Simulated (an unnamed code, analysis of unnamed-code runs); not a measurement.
# Does Cl_Te go to the (111) surface of K2Te?, part 3 of 3

Question: does neutral Cl_Te prefer the (111) surface of K2Te or the inside, and by how much? The same defect is put at one site in each of several layers from the top towards the middle of one slab. Model: a cell of 36 host atoms with 1 Te taken out and 1 Cl put in.

unnamed code; plane-wave PAW DFT, PBE and LDA; a slab with vacuum, neutral defects.

So far. Step 2 (The clean slab): On a dense mesh the slab's energy differs by under 1 meV an atom, so the sampling is kept; the layers are compared at one sampling, where most of this error should cancel, which was not tested. Step 3 (Does the supercell reconstruct?): Atoms end at most 0.01 Å from the small cell's positions, so the small cell's structure is at least a local minimum.

## (5) Energies and states

Level of this step: plane-wave PAW DFT, PBE, periodic cell with vacuum; single point of a neutral defect in a slab on the structure relaxed with PBE (unnamed code).

Single points on the relaxed structures give the energies, all at one sampling, and show where the defect's states lie.

Input file layer1_M1.point.pbe/input.yaml:

```yaml
crystal:
  lattice:
    - [11.571628, 0.0, 0.0]
    - [5.785814, 10.021324, 0.0]
    - [0.0, 0.0, 25.0]
  atoms:
    - { symbol: K, position: [0.165775, 0.16706199, 0.35610586] }
    - { symbol: K, position: [-0.00041807, 0.00140334, 0.54797545] }
    - { symbol: K, position: [0.33442724, 0.33718199, 0.74068359] }
[... 10 atom lines left out ...]
    - { symbol: K, position: [0.16904767, 0.66998964, 0.64309239] }
[... 6 atom lines left out ...]
    - { symbol: K, position: [0.8444968, 0.33103954, 0.74808765] }
[... 1 atom line left out ...]
    - { symbol: K, position: [0.66789096, 0.16948014, 0.64179749] }
[... 8 atom lines left out ...]
    - { symbol: K, position: [0.65938485, 0.66361075, 0.64501064] }
[... 1 atom line left out ...]
    - { symbol: Cl, position: [0.49649437, 0.48867939, 0.66464485] }
[... 1 atom line left out ...]
    - { symbol: Te, position: [0.66510849, 0.66692315, 0.50140707] }
basis:
  ecutwfc: 420
  xc_grid: 2
hamiltonian:
  xc: pbe
kpoints:
  mp_grid: { grid: [2, 2, 1] }
magnetization:
  spin_polarized: true
  initial_magnetization: 1
  spin_locking: { lock_magnetization: hard }
scf:
  occupations: { method: fermi_dirac, width: 0.01 }
  max_iter: 80
output:
  forces: true
  eigenvalues: true
  eigenstates: { localisation: true }
  populations: true
checkpoint:
  write: "../layer1_M1.point.pbe.run"
  compress: false
  write_wavefunctions: false
  write_every: 100000
```

Launch:

```console
$ dft run input.yaml --threads 4 --pin off --max-ram 18841MiB --backend cpu --events-out ev --progress --plain --runs-dir out
```

Numbers of over 12 decimals in the logs are rounded to 6 here.

Log:

```text
[...]
Crystal: 36 atoms, lattice volume = 2899.076 Å³
Basis set: ecut = 420 eV, 56585 PW (Γ), exchange–correlation on 160×160×360 points (8 copies of the dense FFT grid, shifted against one another)
Bands: 240, of which v1, the nominal top of the filled ones, is band 200 counted from 1 (199 counted from 0)
Symmetry: 1 space group operations
[...]
k-points: 4
[...]
Starting moments: Σ|m| = 1 μB on 36 of 36 sites
[...]
SCF iter   1: F=—  HF=-114812.358132 eV  |F-HF|=—  |Δ(HF+E_count)|=         —  Δρ=7.76e-3 (↑7.71e-3 ↓7.76e-3)  dr2=3.48e1  dr2_m=1.27e-2  M=1.000 μB ∫|m|=1.003 μB  β_m=0.30  ethr=3.10e-3  ⟨swp⟩=8.0  Hψ=8864  notcnv=0  defer=148
[...]
SCF iter  13: F=-114801.293628 eV  HF=-114801.293628 eV  |F-HF|=1.39e-8  |Δ(HF+E_count)|=   1.09e-7  Δρ=9.78e-8 (↑9.78e-8 ↓8.16e-8)  dr2=2.64e-9  dr2_m=5.40e-11  M=1.000 μB ∫|m|=1.008 μB  ethr=3.26e-12  ⟨swp⟩=6.9  Hψ=5331  notcnv=0
SCF 1 converged in 13 iterations: F = -114801.293628 eV  dr2 = 2.64e-9
[...]
SCF converged after 13 iterations
[...]
Magnetization: 1.0000 μB (200.0000 up, 199.0000 down)
Absolute magnetization: 1.0083 μB (∫|ρ↑−ρ↓|, with the PAW one-centre terms)
[...]
Per-site moments (μB) at R_I (Å): [(0.000252622, 1.469011), (0.00101562, 1.461005), (0.017438, 1.466130), [... 33 left out ...]
Free energy (F): -114801.293628 eV
[...]
Internal energy: -114801.293568 eV  (E = F + TS)
E sigma→0 (E₀):  -114801.293598 eV
Entropy (-TS):   -0.000060 eV (-0.002 meV/atom)
Fermi energy:    1.788059 (↑ 1.975216, ↓ 0.737029) eV
[...]
--- Forces (eV/Å), atoms counted from 1 ---
  atom   1  K     -0.00098050     0.00115243     0.01307634
  atom   2  K      0.00731882     0.00241152     0.00664990
  atom   3  K      0.00493081     0.00391490    -0.01125187
  [... 8 atoms left out ...]
  atom  12  K      0.00421169    -0.00366668     0.00956182
  [... 1 atom left out ...]
  atom  14  K      0.01712053    -0.01464104    -0.00973276
  [... 1 atom left out ...]
  atom  16  Te    -0.00275336     0.01852125     0.00947694
  [... 4 atoms left out ...]
  atom  21  K      0.01222736    -0.00152479    -0.00459484
  [... 1 atom left out ...]
  atom  23  K     -0.00934574     0.00869291    -0.00378278
  [... 1 atom left out ...]
  atom  25  Te     0.02434754     0.00171150     0.00010844
  [... 3 atoms left out ...]
  atom  29  K      0.00755434     0.00205623    -0.01031547
  [... 2 atoms left out ...]
  atom  32  K     -0.00157831     0.00244175    -0.00889662
  [... 1 atom left out ...]
  atom  34  Cl    -0.02911505    -0.01280813     0.02121793
  [... 2 atoms left out ...]
  max |Σ_I F_I| component: 4.33e-5 eV/Å
--- Band table (eV; the first three rows and the last of 8) ---
[...]
[... further k-points left out ...]
--- Löwdin populations: 36 sites ---
  site symbol       q [e]    m [muB]
     0      K      8.3646     0.0007
     1      K      8.3651     0.0041
     2      K      8.4135     0.1681
  [... 8 atoms left out ...]
    11      K      8.4782     0.2399
  [... 1 atom left out ...]
    13      K      8.3381     0.0121
  [... 1 atom left out ...]
    15     Te     17.1998     0.0287
  [... 4 atoms left out ...]
    20      K      8.4648     0.2254
  [... 1 atom left out ...]
    22      K      8.3363     0.0096
  [... 1 atom left out ...]
    24     Te     17.2000     0.0292
  [... 3 atoms left out ...]
    28      K      8.3354     0.0061
  [... 2 atoms left out ...]
    31      K      8.3436     0.0197
  [... 1 atom left out ...]
    33     Cl      7.7324     0.0132
  [... 2 atoms left out ...]
  spilling = 0.003895 (of n_electrons = 399.000000)
```

It took 3.7 min on 4 threads of Arm Neoverse V2, shared host; peak memory 13 GiB; 14 min of CPU time.

Reading the cycles: dr2 is the Hartree energy of the density residual (eV), the measure of convergence; HF is the Harris–Foulkes estimate of the energy, which meets the free energy F at convergence.

From eigenstates.tsv, first k-point; energies on the run's zero. The participation number counts the atoms that a state is spread over, of 36; bands count from 0.

| spin | band | energy (eV) | occupation | participation | largest share on | share |
| --- | --- | --- | --- | --- | --- | --- |
| down | 193 | -0.247 | 1.00 | 4.5 | Te17 | 0.27 |
| down | 194 | -0.245 | 1.00 | 4.2 | Te35 | 0.41 |
| down | 195 | -0.244 | 1.00 | 4.0 | Te35 | 0.45 |
| down | 196 | -0.239 | 1.00 | 2.9 | Te35 | 0.57 |
| down | 197 | -0.227 | 1.00 | 5.6 | Te8 | 0.36 |
| down | 198 | -0.223 | 1.00 | 5.9 | Te17 | 0.30 |
| down | 199 | 1.675 | 0.00 | 14.6 | K12 | 0.13 |
| down | 200 | 2.092 | 0.00 | 16.8 | K6 | 0.11 |
| down | 201 | 2.743 | 0.00 | 24.5 | K12 | 0.07 |
| down | 202 | 2.896 | 0.00 | 28.6 | K12 | 0.06 |
| down | 203 | 2.949 | 0.00 | 30.2 | K13 | 0.05 |
| up | 194 | -0.245 | 1.00 | 4.2 | Te35 | 0.41 |
| up | 195 | -0.244 | 1.00 | 4.0 | Te35 | 0.45 |
| up | 196 | -0.239 | 1.00 | 2.9 | Te35 | 0.57 |
| up | 197 | -0.229 | 1.00 | 5.3 | Te8 | 0.37 |
| up | 198 | -0.226 | 1.00 | 5.6 | Te17 | 0.32 |
| up | 199 | 1.523 | 1.00 | 9.0 | K12 | 0.19 |
| up | 200 | 2.040 | 0.00 | 17.2 | K6 | 0.10 |
| up | 201 | 2.583 | 0.00 | 20.9 | K12 | 0.10 |
| up | 202 | 2.872 | 0.00 | 21.3 | K12 | 0.10 |
| up | 203 | 2.882 | 0.00 | 14.9 | K3 | 0.15 |
| up | 204 | 2.894 | 0.00 | 13.1 | K21 | 0.16 |

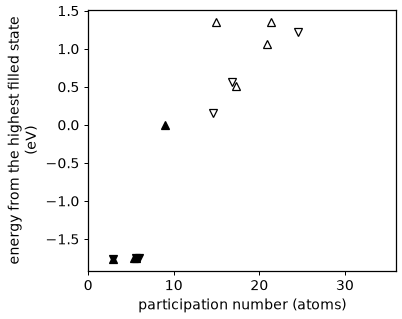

States next to the filling edge at the first k-point: energy against spread. Filled marks are occupied, open marks empty; triangles up and down are the spins.

Valence electrons by atom (Löwdin), nearest atoms first, with the excess over far atoms of the same element, which can also hold differences between inequivalent host sites (the log counts sites from 0):

| atom | distance from the centre (Å) | electrons | excess |
| --- | --- | --- | --- |
| Cl34 | 0.71 | 7.732 | - |
| K32 | 3.44 | 8.344 | -0.002 |
| K3 | 3.51 | 8.414 | 0.068 |
| K14 | 3.53 | 8.338 | -0.007 |
| K23 | 3.56 | 8.336 | -0.009 |
| K21 | 3.73 | 8.465 | 0.120 |
| K29 | 3.78 | 8.335 | -0.010 |
| K12 | 3.89 | 8.478 | 0.133 |

The atoms' spheres hold 0.15 of the 1 μB, none over 0.03 μB.

Against the clean slab and Te (trigonal tellurium) and Cl (Cl2 molecule):

| layer | depth (Å) | total moment (μB) | formation energy (eV) | against the deepest layer (eV) |
| --- | --- | --- | --- | --- |
| 1 | 1.10 | 1 | -0.20 | -0.24 |
| 2 | 5.91 | 1 | 0.04 | 0.00 |

## (6) The same structures under LDA

LDA on the same structures tests whether the order of the layers belongs to the functional.

layer1_M1.point.lda/input.yaml, as its differences from layer1_M1.point.pbe/input.yaml of step 5:

```diff
@@ -25,3 +25,3 @@
 hamiltonian:
-  xc: pbe
+  xc: lda
 kpoints:
@@ -41,3 +41,3 @@
 checkpoint:
-  write: "../layer1_M1.point.pbe.run"
+  write: "../layer1_M1.point.lda.run"
   compress: false
```

Log:

```text
[...]
Crystal: 36 atoms, lattice volume = 2899.076 Å³
Basis set: ecut = 420 eV, 56585 PW (Γ), exchange–correlation on 160×160×360 points (8 copies of the dense FFT grid, shifted against one another)
Bands: 240, of which v1, the nominal top of the filled ones, is band 200 counted from 1 (199 counted from 0)
Symmetry: 1 space group operations
[...]
k-points: 4
[...]
Starting moments: Σ|m| = 1 μB on 36 of 36 sites
[...]
SCF iter   1: F=—  HF=-112099.587632 eV  |F-HF|=—  |Δ(HF+E_count)|=         —  Δρ=7.94e-3 (↑7.94e-3 ↓7.89e-3)  dr2=3.55e1  dr2_m=1.25e-2  M=1.000 μB ∫|m|=1.002 μB  β_m=0.30  ethr=3.10e-3  ⟨swp⟩=7.5  Hψ=8594  notcnv=0  defer=162
[...]
[... 1 atom left out ...]
  atom  34  Cl    -0.05320605    -0.04207051    -0.07155743
  [... 2 atoms left out ...]
  max |Σ_I F_I| component: 2.89e-5 eV/Å
--- Band table (eV; the first three rows and the last of 8) ---
[...]
[... further k-points left out ...]
--- Löwdin populations: 36 sites ---
  site symbol       q [e]    m [muB]
     0      K      8.3800     0.0019
     1      K      8.3801     0.0055
     2      K      8.4162     0.1634
  [... 8 atoms left out ...]
    11      K      8.4803     0.2363
  [... 1 atom left out ...]
    13      K      8.3588     0.0205
  [... 1 atom left out ...]
    15     Te     17.1749     0.0263
  [... 4 atoms left out ...]
    20      K      8.4669     0.2211
  [... 1 atom left out ...]
    22      K      8.3560     0.0165
  [... 1 atom left out ...]
    24     Te     17.1751     0.0268
  [... 3 atoms left out ...]
    28      K      8.3534     0.0104
  [... 2 atoms left out ...]
    31      K      8.3664     0.0312
  [... 1 atom left out ...]
    33     Cl      7.7118     0.0108
  [... 2 atoms left out ...]
  spilling = 0.003903 (of n_electrons = 399.000000)
[key lines of the parts left out:]
SCF converged after 13 iterations
Magnetization: 1.0000 μB (200.0000 up, 199.0000 down)
Free energy (F): -112087.257476 eV
Fermi energy:    1.504468 (↑ 1.701236, ↓ 0.475239) eV
```

It took 3.8 min on 4 threads; peak memory 12 GiB.

Against the clean slab and Te (trigonal tellurium) and Cl (Cl2 molecule):

| layer | depth (Å) | total moment (μB) | formation energy (eV) | against the deepest layer (eV) |
| --- | --- | --- | --- | --- |
| 1 | 1.10 | 1 | -0.29 | -0.09 |
| 2 | 5.91 | 1 | -0.20 | 0.00 |

The highest layer obtained now stands −0.09 eV from the deepest, against −0.24 eV before.

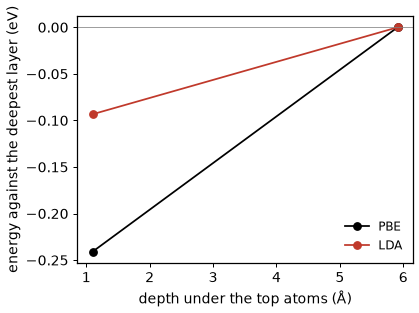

Lowest energy of the defect in each layer, against the deepest one.

## (7) What came out

```
highest less deepest of the layers obtained (PBE) : -0.24 eV
layer of the lowest energy (PBE)                  : 1
highest less deepest of the layers obtained (LDA) : -0.09 eV
layer of the lowest energy (LDA)                  : 1
```

What this shows: Under PBE Cl_Te is 0.24 eV lower in layer 1 than in layer 2, 5.9 Å down, so it segregates to the surface. At 600 K the Boltzmann factor between the best layer and the deepest is about 106 a site, entropy of vibration left out. The functionals give the same layer as lowest. In layer 2 the held moment leaves filled levels above empty ones of the other spin, so that state is a constrained one and its energy an upper bound. The clean slab's gap at this sampling is 2.08 eV. Limits: neutral states alone; one site a layer, which need not be the same crystallographic site in every layer, at most four layers; one defect on one side of the slab, 11.6 Å from its images and with no dipole correction; the deepest layer of so thin a slab is not yet bulk, and the thickness was not varied; the in-plane lattice is the database's, not relaxed here; no adsorbates, no temperature.

[Logs are printed without paths, hosts, clocks, repeated set-up lines and the standing remarks that a program may print on its own settings, such as how far it seeks lower states.]

[Hosts, paths, dates, database ids (printed as entryN), source tags and the programs' standing remarks are cut or masked in the printed files.]

[Maps of the electrostatic potential energy from the unnamed code leave out the sawtooth potential of an applied field or a dipole correction, so their vacuum need not be flat.]
